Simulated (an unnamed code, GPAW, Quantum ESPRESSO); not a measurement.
# The valence band of TaC as photoemission sees it, part 2 of 7

What would valence photoemission of TaC look like, and what sets its shape?

unnamed code, Quantum ESPRESSO 7.5 and GPAW 26.7.0; DFT, PBE, plane-wave PAW, default files, scalar-relativistic (the session's first sound run).

So far. Step 2 (The base run): At this lattice the functional leaves a pressure of 6.8 GPa, which widens the bands against the functional's own equilibrium. At the Fermi level the DOS is 0.62 states/eV a cell, and on the broadened curves Ta 5d holds 70 % of the total there.

The database entry behind the starting cell differs from later determinations by our own check (0.1 to 0.3 % short, probably kX units), so it need not match the best structure at ambient conditions.

## (3) With spin–orbit coupling

This step: DFT, PBE, plane-wave PAW, default files, with spin-orbit coupling (unnamed code).

Spin–orbit coupling splits and shifts levels of heavy atoms, so the bands are solved again with spinors.

Input file input.yaml:

```yaml
crystal:
  lattice:
    - [0.0, 2.223, 2.223]
    - [2.223, 0.0, 2.223]
    - [2.223, 2.223, 0.0]
  atoms:
    - { symbol: Ta, position: [0.0, 0.0, 0.0] }
    - { symbol: C, position: [0.5, 0.5, 0.5] }
kpoints:
  mp_grid: { grid: [14, 14, 14] }
  band_path:
    path:
      - [[0.0, 0.0, 0.0], [0.5, 0.0, 0.5], [0.625, 0.25, 0.625]]
      - [[0.375, 0.375, 0.75], [0.0, 0.0, 0.0], [0.5, 0.5, 0.5], [0.5, 0.25, 0.75], [0.5, 0.0, 0.5]]
    npoints: 15
scf:
  occupations: { method: fermi_dirac, width: 0.05 }
  n_extra_bands: 16
hamiltonian:
  xc: pbe
  pseudopotentials: { kind: paw_fr }
output:
  forces: true
  stress: true
  dos:
    projected: true
    de: 0.05
    e_range: [-36, 12]
    nscf_kmesh: { grid: [26, 26, 26] }
    method: { smearing: { sigma: 0.08, scheme: gaussian } }
  fatbands: true
magnetization:
  noncollinear: true
  spin_orbit: true
```

Command:

```console
$ dft run input.yaml --threads 2 --pin off --max-ram 6144MiB --backend cpu --events-out ev --progress --plain --runs-dir out
```

Numbers of over 12 decimals in the logs are rounded to 6 here.

The program printed:

```text
[...]
non-collinear run that drives no moment, with spin-orbit: no starting moment large enough to seed its density (crystal.atoms[].spin), no starting occupations that ask for one, no magnetisation constraint and no magnetic field, so the semilocal B_xc is pinned to zero
Crystal: 2 atoms, lattice volume = 21.971 Å³
Basis set: ecut = 420 eV, 411 PW (Γ), exchange–correlation on 48×48×48 points (8 copies of the dense FFT grid, shifted against one another)
Bands: 33, of which v1, the nominal top of the filled ones, is band 17 counted from 1 (16 counted from 0)
Symmetry: 48 space group operations + 48 with time reversal
[...]
k-points: 104 of 2744
Projection manifold: j_resolved (fully-relativistic pseudo-atomic orbitals)
[...]
SCF iter   1: F=—  HF=-10207.834371 eV  |F-HF|=—  |Δ(HF+E_count)|=         —  Δρ=1.13e-1  dr2=3.81e0  dr2_m=0.00e0 (ungated)  ethr=3.10e-3  |M|=0.00e0 ∫|m|=0.00e0 μB  |m|>n=0.0e0 m-floor=0.0e0 τ_xc=0.0e0  β_m=0.30  ⟨swp⟩=5.5  Hψ=16182  notcnv=0  defer=292
[...]
SCF iter   7: F=-10206.921465 eV  HF=-10206.921465 eV  |F-HF|=1.39e-9  |Δ(HF+E_count)|=   6.59e-8  Δρ=2.37e-6  dr2=1.55e-9  dr2_m=0.00e0 (ungated)  ethr=4.47e-10  |M|=0.00e0 ∫|m|=0.00e0 μB  |m|>n=0.0e0 m-floor=0.0e0 τ_xc=0.0e0  ⟨swp⟩=2.0  Hψ=9312  notcnv=0
SCF 1 converged in 7 iterations: F = -10206.921465 eV  dr2 = 1.55e-9
[...]
NSCF: frozen V_eff on 92 k-points
[...]
SCF converged after 7 iterations
Magnetization: |M| = 0.0000 μB,  M = (+0.0000, +0.0000, +0.0000) μB
Absolute magnetization: 0.0000 μB (∫|m|)
  site 0: m = (+0.0000, +0.0000, +0.0000) μB, |m| = 0.0000 μB  (R = 0.92 Å)
  site 1: m = (+0.0000, +0.0000, +0.0000) μB, |m| = 0.0000 μB  (R = 0.92 Å)
Free energy (F): -10206.921465 eV
[...]
Internal energy: -10206.914474 eV  (E = F + TS)
E sigma→0 (E₀):  -10206.917969 eV
Entropy (-TS):   -0.006991 eV (-3.495 meV/atom)
Fermi energy:    20.231699 eV
[...]
--- Stress (GPa, compression-positive) ---
        6.344867      -0.000000      -0.000000
       -0.000000       6.344867       0.000000
       -0.000000       0.000000       6.344867
  P = ⅓ Tr σ = 6.3449 GPa (63.449 kbar)
--- Band table (eV; the first three rows and the last of 104) ---
  k-point 0: bands = [... 13 lower, 18.6827, 19.0561, 19.0561, 19.4889, 19.4889, 19.7226, 19.7226, 19.7226, ... 12 higher]
  k-point 1: bands = [... 13 lower, 18.3231, 18.5405, 18.5405, 19.2489, 19.2489, 19.3803, 19.3803, 20.1269, ... 12 higher]
  k-point 2: bands = [... 13 lower, 17.3405, 17.4665, 17.4665, 19.5816, 19.5816, 19.6358, 19.6358, 20.5898, ... 12 higher]
  k-point 103: bands = [... 13 lower, 14.9964, 15.4322, 15.4322, 21.1012, 21.1012, 22.4213, 22.4213, 24.3117, ... 12 higher]
```

It took 45 s on 2 threads of Arm Neoverse V2, shared host; peak memory 0.54 GiB.

This step gave:

```
free energy                                    : -10206.9215 eV
energy at zero smearing                        : -10206.9180 eV
smearing term TS                               : 0.006991 eV
pressure                                       : 6.345 GPa
share of occupied states in no projected shell : 0.0044 of the occupied states in the window
DOS at the Fermi level                         : 0.7054 states/eV/cell
```

Electronic bands along the path, in eV, zero at the Fermi level; # counts the bands kept:

```
    point     #9    #10    #11    #12    #13    #14   #15   #16
        Γ  -0.69  -0.69  -0.45  -0.45  -0.45  -0.45  0.72  0.72
        X  -1.56  -1.56   2.63   2.63   3.92   3.92  4.40  4.40
        U  -0.62  -0.62   3.15   3.15   4.03   4.03  6.35  6.35
jump to K  -0.62  -0.62   3.15   3.15   4.03   4.03  6.35  6.35
        Γ  -0.69  -0.69  -0.45  -0.45  -0.45  -0.45  0.72  0.72
        L   2.71   2.71   2.74   2.74   3.81   3.81  5.27  5.27
        W   1.59   1.59   1.61   1.61   4.14   4.14  5.06  5.06
        X  -1.56  -1.56   2.63   2.63   3.92   3.92  4.40  4.40
```

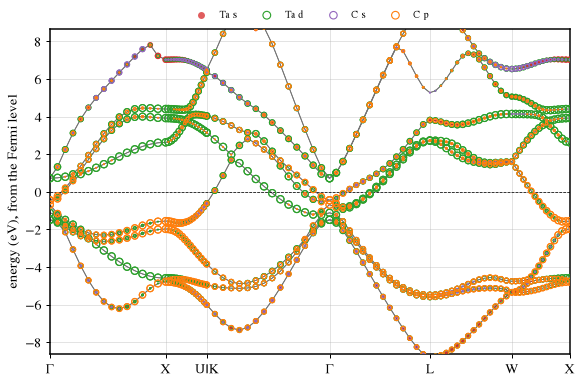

Electronic bands along the path; dots are coloured as in the legend, and their area grows with the weight.

Maxima picked by a test of local sharpness, so broad peaks and shoulders can be missing; peaks within 0.45 eV of a curve's cut are left out. Valence peaks, by row:

```
photon energy (eV)  binding energy (eV)  height (% of the maximum within 13 eV)  main shell  its share (%)
              21.2                 6.45                                   25.99        C 2p           55.1
              21.2                 4.95                                     100       Ta 5d          51.08
              21.2                  0.6                                   19.89       Ta 5d           70.7
              40.8                11.75                                   30.62        C 2s          53.46
              40.8                 6.45                                   26.14        C 2p          51.88
              40.8                 4.95                                     100       Ta 5d          53.23
              40.8                  0.6                                   20.33       Ta 5d           72.1
              1487                 11.8                                   41.81       Ta 5d          59.54
              1487                  6.6                                   23.97       Ta 5d          90.84
              1487                  4.9                                     100       Ta 5d          97.95
              1487                  0.5                                   27.41       Ta 5d          98.28
              5950                11.85                                   37.52       Ta 5d          66.11
              5950                  6.6                                      26       Ta 5d          83.38
              5950                  4.9                                     100       Ta 5d          97.51
              5950                  0.5                                   27.42       Ta 5d           97.8
```

Spectra as before, but with a recipe of its own (widths, and in some runs the light), which changes peak heights and what is resolved: Gaussian 0.6 eV, Lorentzian 0.05 eV plus 0 times the binding energy, linear light, analyser at 0°, Fermi edge at 300 K; some photon energies differ too.

Side by side:

```
                               quantity  this run  base run  difference
DOS at the Fermi level (states/eV/cell)    0.7054    0.6194      0.0860
```

## (4) With LDA

This step: DFT, LDA, plane-wave PAW, default files, scalar-relativistic (unnamed code).

The run is repeated with LDA on the same cell, to see how much the levels hang on the functional.

input.yaml, the sections that differ from step 3:

```yaml
scf:
  occupations: { method: fermi_dirac, width: 0.05 }
  n_extra_bands: 8
hamiltonian:
  xc: lda
  pseudopotentials: { kind: paw }
output:
  forces: true
  stress: true
  dos:
    projected: true
    de: 0.05
    e_range: [-36, 12]
    nscf_kmesh: { grid: [26, 26, 26] }
  fatbands: true
# crystal, kpoints: as in step 3
# magnetization: removed
```

The program printed:

```text
[...]
Crystal: 2 atoms, lattice volume = 21.971 Å³
Basis set: ecut = 420 eV, 411 PW (Γ)
Bands: 17, of which v1, the nominal top of the filled ones, is band 9 counted from 1 (8 counted from 0)
Symmetry: 48 space group operations
[...]
k-points: 104 of 2744
[...]
SCF iter   1: F=—  HF=-9926.964170 eV  |F-HF|=—  |Δ(HF+E_count)|=         —  Δρ=8.35e-3  dr2=1.87e-2  ethr=1.77e-3  ⟨swp⟩=6.0  Hψ=9100  notcnv=0  defer=12
[...]
SCF iter   6: F=-9926.959712 eV  HF=-9926.959712 eV  |F-HF|=2.00e-11  |Δ(HF+E_count)|=   2.27e-8  Δρ=2.12e-6  dr2=4.39e-10  ethr=5.88e-10  ⟨swp⟩=7.8  Hψ=7627  notcnv=0
SCF 1 converged in 6 iterations: F = -9926.959712 eV  dr2 = 4.39e-10
[...]
SCF converged after 6 iterations
Free energy (F): -9926.959712 eV
[...]
Internal energy: -9926.953000 eV  (E = F + TS)
E sigma→0 (E₀):  -9926.956356 eV
Entropy (-TS):   -0.006712 eV (-3.356 meV/atom)
Fermi energy:    19.850407 eV
[...]
--- Stress (GPa, compression-positive) ---
       -7.442242       0.000000      -0.000000
        0.000000      -7.442242       0.000000
       -0.000000       0.000000      -7.442242
  P = ⅓ Tr σ = -7.4422 GPa (-74.422 kbar)
--- Band table (eV; the first three rows and the last of 104) ---
  k-point 0: bands = [... 5 lower, 18.4213, 18.4213, 18.4213, 19.3352, 19.3352, 19.3352, 20.4357, 20.4357, ... 4 higher]
  k-point 1: bands = [... 5 lower, 17.7083, 18.0848, 18.0848, 18.9254, 18.9254, 19.7527, 21.4677, 21.4677, ... 4 higher]
  k-point 2: bands = [... 5 lower, 16.5132, 17.0628, 17.0628, 19.2068, 19.2068, 20.2093, 23.0476, 23.0476, ... 4 higher]
  k-point 103: bands = [... 5 lower, 14.6413, 14.8182, 14.8794, 20.7378, 22.0468, 23.8977, 24.7005, 26.3324, ... 4 higher]
```

The job ended after 4.4 s (2 threads; peak memory 0.34 GiB).

This step gave:

```
free energy                                    : -9926.9597 eV
energy at zero smearing                        : -9926.9564 eV
smearing term TS                               : 0.006712 eV
Fermi energy                                   : 19.85 eV
pressure                                       : -7.442 GPa
share of occupied states in no projected shell : 0.0035 of the occupied states in the window
DOS at the Fermi level                         : 0.6261 states/eV/cell
```

Electronic bands along the path, in eV, zero at the Fermi level; # counts the bands kept:

```
    point     #2     #3     #4     #5     #6     #7    #8    #9
        Γ  -1.37  -1.37  -1.37  -0.46  -0.46  -0.46  0.64  0.64
        X  -4.59  -4.54  -1.72  -1.72   2.61   4.09  4.09  6.90
        U  -5.89  -4.84  -3.83  -0.62   3.14   3.99  6.32  6.41
jump to K  -5.89  -4.84  -3.83  -0.62   3.14   3.99  6.32  6.41
        Γ  -1.37  -1.37  -1.37  -0.46  -0.46  -0.46  0.64  0.64
        L  -8.74  -5.51  -5.51   2.70   2.70   3.69  5.48  9.98
        W  -5.30  -4.96  -4.96   1.61   1.61   4.10  4.98  6.49
        X  -4.59  -4.54  -1.72  -1.72   2.61   4.09  4.09  6.90
```

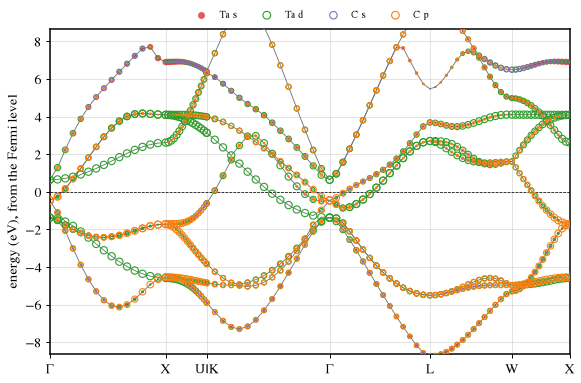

Electronic bands along the path; dots are coloured as in the legend, and their area grows with the weight.

This run's widths, added to any smearing of the DOS itself: Gaussian 0.6 eV, Lorentzian 0.05 eV plus 0.05 an eV of depth. Table of intensity by binding energy, zero at the Fermi level; values in % of the maximum within 13 eV:

```
binding energy (eV)  21.2 eV   60 eV  150 eV  1486.7 eV  5950 eV
                  0     13.1    13.1    9.77       18.0     18.0
                  2     13.2    13.3    12.4       11.9     11.9
                  4     46.5    46.4    40.5       47.9     47.8
                  6     28.1    29.0    30.7       26.3     27.7
                  8     8.94    9.89    12.2       9.75     10.5
                 10     1.62    5.56    17.0       4.90     4.34
                 12        -    28.8    86.0       29.0     27.5
                 14        -    3.47    12.3       3.44     4.46
                 16        -   0.620    1.81      0.611    0.660
                 18        -   0.289   0.771      0.283    0.292
                 20        -   0.175   0.440      0.171    0.174
                 22        -   0.119   0.288      0.116    0.118
                 24        -  0.0870   0.204     0.0850   0.0857
```

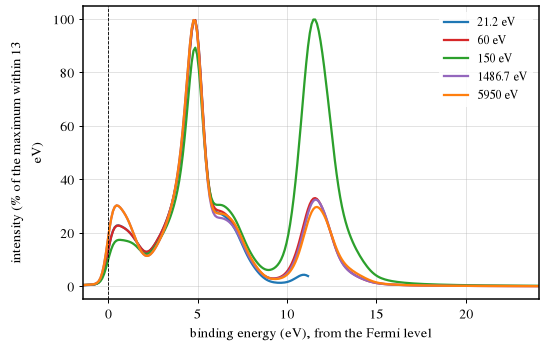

Intensity against binding energy.

Maxima picked by a test of local sharpness, so broad peaks and shoulders can be missing; peaks within 0.45 eV of a curve's cut are left out. Valence peaks, by row:

```
photon energy (eV)  binding energy (eV)  height (% of the maximum within 13 eV)  main shell  its share (%)
              21.2                 4.85                                     100       Ta 5d           54.8
              21.2                 0.55                                   22.83       Ta 5d          72.92
                60                11.55                                   33.04        C 2s          65.52
                60                 4.85                                     100       Ta 5d          52.77
                60                 0.55                                   22.75       Ta 5d          70.49
               150                11.55                                     100        C 2s          93.54
               150                 4.85                                   89.43        C 2p          66.15
               150                 0.65                                   17.39        C 2p          47.36
              1487                 11.6                                   32.47       Ta 5d          60.33
              1487                  4.8                                     100       Ta 5d          97.86
              1487                  0.5                                    30.3       Ta 5d          98.23
              5950                11.65                                   29.72       Ta 5d          65.67
              5950                  4.8                                     100       Ta 5d           97.5
              5950                  0.5                                   30.31       Ta 5d          97.83
```

Spectra as before, but with a recipe of its own (widths, and in some runs the light), which changes peak heights and what is resolved: Gaussian 0.6 eV, Lorentzian 0.05 eV plus 0.05 times the binding energy, linear light, analyser at 30°, Fermi edge at 300 K; some photon energies differ too.

The two runs compared:

```
                               quantity  this run  base run  difference
DOS at the Fermi level (states/eV/cell)    0.6261    0.6194     0.00670
```

(Part 2 of 7 ends here.)

[Logs are printed without paths, hosts, clocks, repeated set-up lines and the standing remarks that a program may print on its own settings, such as how far it seeks lower states.]

[Hosts, paths, dates, database ids (printed as entryN), source tags and the programs' standing remarks are cut or masked in the printed files.]

[Maps of the electrostatic potential energy from the unnamed code leave out the sawtooth potential of an applied field or a dipole correction, so their vacuum need not be flat; work functions include it.]

[Peak lists hold at most the 14 tallest peaks of each spectrum; further lines can be left out.]
